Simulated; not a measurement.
GeSiH2: single-point calculation

- system: GeSiH2 (28 atoms in the cell)
- method: DFT, PBE, plane waves, PAW, no spin polarisation

The structure derives from a Materials Project entry. Some settings of this run were made unusual or wrong on purpose. Figures and captions count atoms from 1; the log counts them from 0 in places.

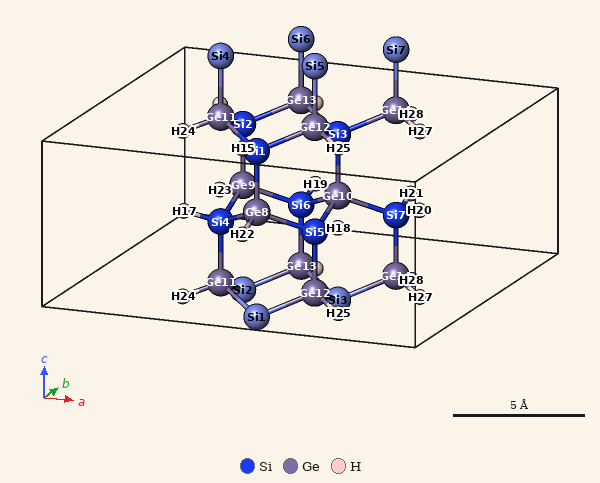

*The structure (ball-and-stick view of the cell of the calculation, with the vacuum cut short, seen slightly off an axis; neighbours outside the cell are drawn fainter; atoms are numbered from 1 in the order of the input). An atom can appear more than once, as a periodic image.*

Input
```yaml
crystal:
  lattice:
    - [17.4, 0.0, 0.0]
    - [0.0, 16.8, 0.0]
    - [0.0, 0.0, 6.5639259308]
  atoms:
    - { symbol: Si, position: [0.4432717151, 0.3665735019, 0.8717170892] }
    - { symbol: Si, position: [0.3317417497, 0.5666449024, 0.8717171846] }
    - { symbol: Si, position: [0.5564832896, 0.5676521302, 0.8727432159] }
    - { symbol: Si, position: [0.3317804927, 0.4332857036, 0.3718037303] }
    - { symbol: Si, position: [0.5546995649, 0.4338378222, 0.3722804526] }
    - { symbol: Si, position: [0.4437007454, 0.6329571849, 0.3722804916] }
    - { symbol: Si, position: [0.6681773222, 0.6344405641, 0.3712187804] }
    - { symbol: Ge, position: [0.4433307873, 0.3667708288, 0.5036061596] }
    - { symbol: Ge, position: [0.3319369802, 0.5665986106, 0.5036064171] }
    - { symbol: Ge, position: [0.5566359086, 0.5677430216, 0.5025177782] }
    - { symbol: Ge, position: [0.3318889475, 0.4333509102, 0.0035486213] }
    - { symbol: Ge, position: [0.5545061643, 0.4338176032, 0.003270664] }
    - { symbol: Ge, position: [0.4435867085, 0.632794224, 0.0032704966] }
    - { symbol: Ge, position: [0.6678181764, 0.6342271381, 0.0047914043] }
    - { symbol: H, position: [0.4433386713, 0.2817815942, 0.9442414767] }
    - { symbol: H, position: [0.2608754796, 0.609100407, 0.9442424137] }
    - { symbol: H, position: [0.2608654616, 0.3908793479, 0.4439737841] }
    - { symbol: H, position: [0.6258192293, 0.3914760245, 0.4434673496] }
    - { symbol: H, position: [0.443838763, 0.7179291771, 0.4434680118] }
    - { symbol: H, position: [0.7391791619, 0.5936853122, 0.4471254462] }
    - { symbol: H, position: [0.6696012146, 0.7185029571, 0.4471282871] }
    - { symbol: H, position: [0.4435755372, 0.2793565083, 0.4272141359] }
    - { symbol: H, position: [0.2589669579, 0.610523269, 0.4272095905] }
    - { symbol: H, position: [0.2587750767, 0.3896300279, 0.927535026] }
    - { symbol: H, position: [0.627863814, 0.3900626719, 0.9286960075] }
    - { symbol: H, position: [0.4436785333, 0.7204708159, 0.9286985582] }
    - { symbol: H, position: [0.7411575239, 0.5926133942, 0.9252102466] }
    - { symbol: H, position: [0.6696911921, 0.72081644, 0.9252137511] }
basis:
  ecutwfc: "120 eV"
kpoints:
  mp_grid: { grid: [1, 1, 5] }
hamiltonian:
  xc: pbe
scf:
  occupations: { method: gaussian, width: 0.05 }
  max_iter: 80
output:
  forces: true
  eigenvalues: true
  stress: true
```

Run as:
```bash
dft run input.yaml --threads 4 --pin off --max-ram 11264MiB --backend cpu --events-out ev --progress --plain --runs-dir out
```

The program's output
```
Warning: basis.ecutwfc = 120 eV is below the records' recommended 420 eV, and the density's cutoff is lower with it unless basis.ecutrho_ratio is high enough to keep the records' density cutoff: compare with a run at a higher cutoff
Engine: dft, x86_64-unknown-linux-gnu
Pseudopotentials: kind: paw
Pseudopotential: Si, paw, valence charge 4, recommended cutoff 420 eV (normal), Si.paw
Pseudopotential: Ge, paw, valence charge 14, recommended cutoff 420 eV (normal), Ge.paw
Pseudopotential: H, paw, valence charge 1, recommended cutoff 420 eV (normal), H.paw
Functional definition: PBE
  parameter kappa = 0.804
  parameter beta = 0.06672455060314922
  exchange = pbe_x(kappa = kappa, mu = beta*pi^2/3)
  correlation = pbe_c(beta = beta)
Crystal: 28 atoms, lattice volume = 1918.767 Å³
Basis set: ecut = 120 eV, 5691 PW (Γ), exchange–correlation on 128×128×48 points (8 copies of the dense FFT grid, shifted against one another)
Bands: 98, of which v1, the nominal top of the filled ones, is band 70 counted from 1 (69 counted from 0)
Symmetry: 1 space group operations
Space group: P1 (ITA 1), of the structure as read, at distance tolerance 1.2e-4 Å
k-points: 3 of 5 (time reversal used)
Non-local potential: Si, projectors of the file, l = 0: 2, l = 1: 2, l = 2: 2
Non-local potential: Ge, projectors of the file, l = 0: 2, l = 1: 2, l = 2: 3, l = 3: 1
Non-local potential: H, projectors of the file, l = 0: 2, l = 1: 1
PAW form: soft (Blöchl's): semilocal exchange-correlation on the pseudo side does not see the compensation charge
PAW one-centre angular grid: Si, 110 points (default); XC on 64 Gauss nodes
PAW one-centre angular grid: Ge, 590 points (default); XC on 64 Gauss nodes
PAW one-centre angular grid: H, 110 points (default); XC on 64 Gauss nodes
Initial density: superposition of atomic densities (neutral atoms: chi_scale 0, normalization atom), corrected by the library's trained network
Initial wavefunctions: pseudopotential atomic-orbital guess
Functional: x = pbe(κ = 0.804, μ = 0.2195149727645171), c = pbe(β = 0.06672455060314922)
SCF iter   1: F=—  HF=-34148.134533 eV  |F-HF|=—  |Δ(HF+E_count)|=         —  Δρ=1.58e-1  dr2=2.20e2  ethr=1.77e-3  ⟨swp⟩=6.3  Hψ=1260  notcnv=0  defer=15
preconditioner: auto → Resta (q_TF=auto, 1.764 Å⁻¹)  ε∞=1.7  [insulator: Δε(μ)=2.911 eV  Ē_g=8.503 eV  σ=0.050 eV  W_gap=1.00  n_scr=162 (ndim 8)  ℏωp=6.9 eV  f_vac=0.474  D(μ)=0.00/eV (n_scr^D=0)  ε∞_Penn≈1.7  vacuum switching on, ρ_ref=5.2e-3 e/Å³]
SCF iter   2: F=—  HF=-33850.319500 eV  |F-HF|=—  |Δ(HF+E_count)|=    2.98e2  Δρ=5.39e-2  dr2=2.80e1  ethr=1.77e-3  ⟨swp⟩=5.7  Hψ=940  notcnv=0  defer=61
SCF iter   3: F=—  HF=-33814.609859 eV  |F-HF|=—  |Δ(HF+E_count)|=    3.57e1  Δρ=9.61e-3  dr2=1.49e0  ethr=1.77e-3  ⟨swp⟩=4.0  Hψ=590  notcnv=0  defer=15
automatic band count: iteration 3 solves 81 bands in place of 98: the levels show a gap, and the empty bands left out lie too high to hold charge; the band table lists the bands solved (type scf.n_extra_bands for more)
SCF iter   4: F=—  HF=-33813.064106 eV  |F-HF|=—  |Δ(HF+E_count)|=    1.55e0  Δρ=3.28e-3  dr2=4.81e-1  ethr=1.07e-3  ⟨swp⟩=4.7  Hψ=556  notcnv=0  defer=10
SCF iter   5: F=—  HF=-33813.061239 eV  |F-HF|=—  |Δ(HF+E_count)|=   2.87e-3  Δρ=1.30e-3  dr2=7.76e-2  ethr=3.44e-4  ⟨swp⟩=5.7  Hψ=471  notcnv=0  defer=10
SCF iter   6: F=—  HF=-33813.039856 eV  |F-HF|=—  |Δ(HF+E_count)|=   2.14e-2  Δρ=3.87e-4  dr2=4.56e-3  ethr=5.54e-5  ⟨swp⟩=3.3  Hψ=362  notcnv=0  defer=10
SCF iter   7: F=—  HF=-33813.044905 eV  |F-HF|=—  |Δ(HF+E_count)|=   5.05e-3  Δρ=1.29e-4  dr2=3.38e-4  ethr=3.26e-6  ⟨swp⟩=3.0  Hψ=451  notcnv=0  defer=10
SCF iter   8: F=—  HF=-33813.061304 eV  |F-HF|=—  |Δ(HF+E_count)|=   1.64e-2  Δρ=3.36e-5  dr2=2.52e-5  ethr=2.42e-7  ⟨swp⟩=2.0  Hψ=443  notcnv=0  defer=10
SCF iter   9: F=—  HF=-33813.062905 eV  |F-HF|=—  |Δ(HF+E_count)|=   1.60e-3  Δρ=3.89e-5  dr2=2.65e-5  ethr=1.80e-8  ⟨swp⟩=3.0  Hψ=530  notcnv=0  defer=10
SCF iter  10: F=—  HF=-33813.063160 eV  |F-HF|=—  |Δ(HF+E_count)|=   2.54e-4  Δρ=2.08e-5  dr2=6.68e-6  ethr=1.80e-8  ⟨swp⟩=2.3  Hψ=449  notcnv=0  defer=10
SCF iter  11: F=—  HF=-33813.063244 eV  |F-HF|=—  |Δ(HF+E_count)|=   8.47e-5  Δρ=4.96e-6  dr2=1.12e-6  ethr=4.77e-9  ⟨swp⟩=2.0  Hψ=443  notcnv=0  defer=10
SCF iter  12: F=-33813.063246 eV  HF=-33813.063246 eV  |F-HF|=1.39e-7  |Δ(HF+E_count)|=   2.06e-6  Δρ=1.20e-6  dr2=4.29e-8  ethr=7.14e-11  ⟨swp⟩=13.7  Hψ=1141  notcnv=0
SCF 1 converged in 12 iterations: F = -33813.063246 eV  dr2 = 4.29e-8
  greatest PAW one-centre occupation: 1.041 electrons in one spin orbital (limit 2), on the Ge atom at site 13 (counted from 0), in its partial waves of l = 2
```

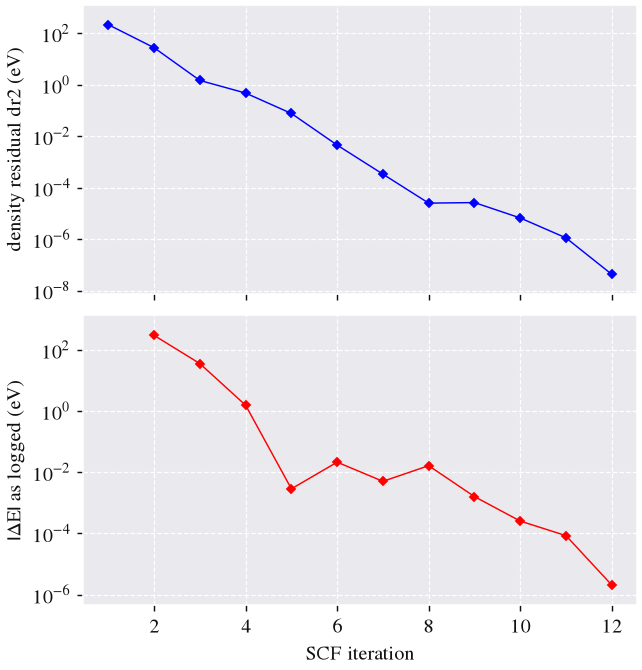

*Convergence of the self-consistent field: density residual dr2 and size of the energy change against the SCF iteration.*

The residual falls almost steadily, with no more than small rises.

```
SCF converged after 12 iterations
Free energy (F): -33813.063246 eV
Harris-Foulkes:  -33813.063246 eV  (|F-HF|=1.39e-7)
Internal energy: -33813.063246 eV  (E = F + TS)
E sigma→0 (E₀):  -33813.063246 eV
Fermi energy:    -3.447662 eV
--- Per-component energies (eV) ---
  E_band       = -3555.994129
  E_kinetic    = 2056.388440
  E_local      = -60144.703191  (includes V_loc(G=0)·N_el)
  E_nonlocal   = 3466.412265
  E_hartree    = 27829.220992
  E_xc         = -1200.753719
  E_vxc        = -1138.266750  (∫ρ·V_xc dr)
  E_paw        = -18041.979209  (= ΣΔE_a)
  E_vpaw       = -3438.725917  (= ΣTr[D̂ρ^β])
  E_aug_tail   = -15.559859  (compensation charges beyond the density's cutoff)
  E_ewald      = 12237.911035
  E_smearing   = -0.000000  (= −TS)
  E_closure    = 0.000000  (closes the sum)
  Σ components = -33813.063246   (vs F -33813.063246, Δ=0.00e0)
--- Forces (eV/Å), atoms counted from 1 ---
  atom   1  Si    -0.04431630     1.32199543    -0.37477751
  atom   2  Si     1.12733747    -0.67345806    -0.37326747
  atom   3  Si     0.09552765     0.08844344     0.20491104
  atom   4  Si     1.11220465     0.60997676    -0.31008670
  atom   5  Si    -1.14398261     0.57843761    -0.27302487
  atom   6  Si    -0.04012257    -1.29120048    -0.27538774
  atom   7  Si    -1.02831660    -0.59014093    -0.89642943
  atom   8  Ge    -0.33427393    -2.78930034    -0.40496109
  atom   9  Ge    -2.37932763     1.18460697    -0.38538497
  atom  10  Ge     1.01458107     0.72845858    -0.46359163
  atom  11  Ge    -2.04924972    -1.27841103    -0.36592293
  atom  12  Ge     1.49646397    -1.69447917    -0.30381829
  atom  13  Ge    -0.48198370     2.30996384    -0.32200784
  atom  14  Ge     2.97673889     1.70688301    -0.42243324
  atom  15  H      0.02354040    -0.05138669     0.00049395
  atom  16  H     -0.03401069     0.04651229     0.00240984
  atom  17  H     -0.05460397    -0.02949932    -0.01123687
  atom  18  H      0.05462905    -0.03257615    -0.01030931
  atom  19  H     -0.00284535     0.06474825    -0.01287414
  atom  20  H      0.00974470    -0.22414475    -0.05989005
  atom  21  H     -0.18851108     0.11470349    -0.06132065
  atom  22  H     -0.01398478     2.12655902     0.74152600
  atom  23  H      1.82402634    -1.06044352     0.72091320
  atom  24  H      1.83893863     1.05411143     0.70976672
  atom  25  H     -1.83346678     1.04713359     0.69520129
  atom  26  H     -0.00423321    -2.12947996     0.71518469
  atom  27  H     -1.90855913     1.05815930     0.75920658
  atom  28  H     -0.03270584    -2.19818925     0.78161116
  max |Σ_I F_I| component: 4.50e-3 eV/Å
--- Stress (GPa, compression-positive) ---
       -1.452308       0.328034       0.007854
        0.328034      -2.822719       0.000200
        0.007854       0.000200      -0.592159
  P = ⅓ Tr σ = -1.6224 GPa (-16.224 kbar)
--- Band table (eV) ---
  k-point 0: bands = ["-43.4847", "-43.4022", "-43.2481", "-43.1540", "-43.1064", "-43.0756", "-42.8781", "-42.8472", "-42.7787", "-42.7345", "-42.5448", "-42.5153", "-42.4134", "-42.0391", "-41.8994", "-41.8478", "-41.5835", "-41.4763", "-41.4447", "-40.9547", "-40.8732", "-40.8170", "-40.8117", "-40.7577", "-40.6272", "-40.4426", "-40.1998", "-40.0644", "-39.9132", "-39.8859", "-39.8076", "-39.6479", "-39.5441", "-39.5029", "-39.3650", "-15.9752", "-15.3671", "-15.1950", "-14.7530", "-14.6311", "-14.3926", "-14.3334", "-11.4562", "-11.4413", "-11.2806", "-11.0936", "-10.4571", "-10.0945", "-9.0908", "-8.3812", "-8.0123", "-7.9123", "-7.7083", "-7.5280", "-7.5133", "-7.2624", "-7.1620", "-6.9181", "-6.6834", "-6.6002", "-6.5338", "-6.3072", "-6.2610", "-6.0566", "-5.9250", "-5.7237", "-5.3280", "-5.2428", "-5.0917", "-4.9507", "-1.7971", "-1.2578", "-1.0205", "-0.9277", "-0.8470", "-0.6548", "-0.5723", "-0.3827", "-0.3593", "-0.3256", "-0.1779"]
  k-point 1: bands = ["-43.8495", "-43.3333", "-43.2371", "-43.1905", "-43.1554", "-43.0865", "-43.0379", "-42.8714", "-42.8434", "-42.6785", "-42.5571", "-42.3464", "-42.2119", "-42.1737", "-42.0100", "-41.8347", "-41.7333", "-41.5825", "-41.5316", "-41.3576", "-41.2628", "-41.1856", "-41.0502", "-40.9222", "-40.7917", "-40.7343", "-40.7146", "-40.6263", "-40.5972", "-40.4613", "-40.3266", "-40.1543", "-39.8600", "-39.7783", "-39.5627", "-15.8836", "-15.2980", "-15.1282", "-14.8134", "-14.7420", "-14.4801", "-14.4483", "-11.4373", "-11.4004", "-11.2594", "-10.9038", "-10.6088", "-10.2606", "-9.2979", "-8.2799", "-7.8488", "-7.8351", "-7.4940", "-7.4577", "-7.3152", "-7.2364", "-7.1417", "-7.0001", "-6.5490", "-6.5251", "-6.4942", "-6.2570", "-6.2229", "-6.0354", "-5.8842", "-5.6951", "-5.4283", "-5.3188", "-5.2367", "-5.1366", "-1.8464", "-1.5538", "-1.4486", "-1.1269", "-0.9595", "-0.8911", "-0.6535", "-0.2302", "0.0008", "0.0090", "0.1779"]
  k-point 2: bands = ["-44.0545", "-43.7063", "-43.6526", "-43.5428", "-43.4956", "-43.3953", "-43.2380", "-43.1006", "-42.9862", "-42.8602", "-42.7422", "-42.7056", "-42.5083", "-42.3785", "-42.2160", "-42.1361", "-41.9383", "-41.8713", "-41.7478", "-41.6935", "-41.4813", "-41.2651", "-41.2446", "-41.1528", "-41.0291", "-40.8833", "-40.6885", "-40.6493", "-40.4480", "-40.3368", "-40.2231", "-40.0415", "-39.9793", "-39.8038", "-39.7270", "-15.6279", "-15.2423", "-15.0790", "-14.9451", "-14.7513", "-14.6963", "-14.6717", "-11.5011", "-11.2366", "-11.0629", "-10.9379", "-10.6849", "-10.3476", "-9.7663", "-8.0478", "-7.7752", "-7.7326", "-7.2926", "-7.1582", "-7.1538", "-7.1255", "-6.9926", "-6.6945", "-6.5023", "-6.3395", "-6.2291", "-6.0826", "-6.0296", "-6.0269", "-5.9615", "-5.8264", "-5.8049", "-5.7292", "-5.4442", "-5.3892", "-1.9441", "-1.8633", "-1.4952", "-1.3891", "-1.2318", "-1.0224", "-0.9230", "-0.1263", "-0.0979", "0.0388", "0.0508"]
```

Outcome

- outcome: converged
- electrons treated: 140
- free energy: −33813.0632 eV
- Fermi energy: −3.448 eV
- gap on the k-point mesh: 3.01 eV
- largest force (length of the vector): 3.457 eV/Å
- hardware: 4 threads of AMD EPYC (Zen 5), 32 GiB of memory available, shared host
- wall time: 1.8 s (CPU time 6.6 s)
- peak memory: 0.75 GiB

Diagnosis

A setting was made wrong on purpose: a cutoff far too low (`basis.ecutwfc`). The plane-wave basis is far from complete, so energies, forces and above all the stress are wrong. The program still converged, but the numbers can't be taken as results for the intended system. Warnings of the run: the cutoff is below the recommended one.
